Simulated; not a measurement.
# H_Cl in NaCl: formation energy and charge states

H on a Cl site (H_Cl) in NaCl (Fm3̄m), in a supercell of 54 atoms, by PBEsol. Formation energies are given with chemical potentials of the pure elements. For Cl that is the Cl-rich limit. Other conditions shift all charge states alike, by an amount that depends on the compounds of H too. The solid line is the lowest formation energy, dotted lines continue each charge state, and the slope is the charge.

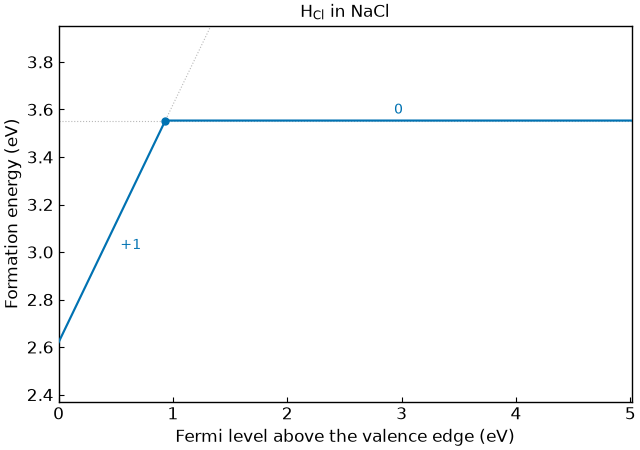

**Which charge state is the lowest with the Fermi level 1.0 eV above the valence edge, and what does the defect cost there?** 0, at 3.55 eV.

**Where is the level ε(+1/0)?** 0.93 eV above the valence edge, which is 4.08 eV below the conduction edge.

**Does it act as a donor or an acceptor when the Fermi level is in the middle of the gap?** Neither: it is neutral there.

Charge states from +1 to −1 were run. In charge state −1 carriers would sit in a band of the host, so it is left out. Charged states carry corrections for the periodic images and the potential's zero, of up to 0.17 eV. PBEsol gives a gap of 5.01 eV, probably less than the measured one, and it can misplace deep levels by an eV or more. H is taken from the pure element. If one of its compounds is more stable under these conditions, the defect costs more, by the same amount in every charge state.

Unless a measurement is named, the values are calculated.

Measured cost of this study's runs, whether or not they are used above, all on 4 threads of Arm Neoverse V2, shared host:

| run | level | formula | atoms | charge | k-mesh | cutoff | runs | wall time |
| --- | --- | --- | --- | --- | --- | --- | --- | --- |
| relaxation of atoms | PBEsol, spin-polarised | Na27HCl26 | 54 | -1 | 1×1×1 | 420 eV | 1 | 89 s |
| relaxation of atoms | PBEsol | Na27HCl26 | 54 | 0 | 1×1×1 | 420 eV | 1 | 45 s |
| relaxation of atoms | PBEsol, spin-polarised | Na27HCl26 | 54 | +1 | 1×1×1 | 420 eV | 1 | 1.8 min |
| SCF | PBEsol | NaCl | 2 in the unit cell | 0 | 1×1×1 | 420 eV | 1 | 9.9 s |
| SCF and bands | PBEsol | NaCl | 2 | 0 | 9×9×9 | 420 eV | 2 | 0.62 to 0.65 s each |
| SCF and fields at the nuclei, from a saved state | PBEsol, spin-polarised | Na27HCl26 | 54 | -1 | 2×2×2 | 420 eV | 1 | 2.8 min |
| SCF, from a saved state | PBEsol | Na27HCl26 | 54 | 0 | 2×2×2 | 420 eV | 3 | 59 to 65 s each |
| SCF and fields at the nuclei, from a saved state | PBEsol, spin-polarised | Na27HCl26 | 54 | +1 | 2×2×2 | 420 eV | 1 | 2.6 min |
| SCF | PBEsol | NaCl | 54 | 0 | 2×2×2 | 420 eV | 1 | 20 s |
| place-levels (post-processing) | PBEsol | Na27HCl26 | 54 | 0 | – | – | 1 | 0.33 s |

Each time is that of one step. Some steps read the files of earlier runs, which need not all be listed here.
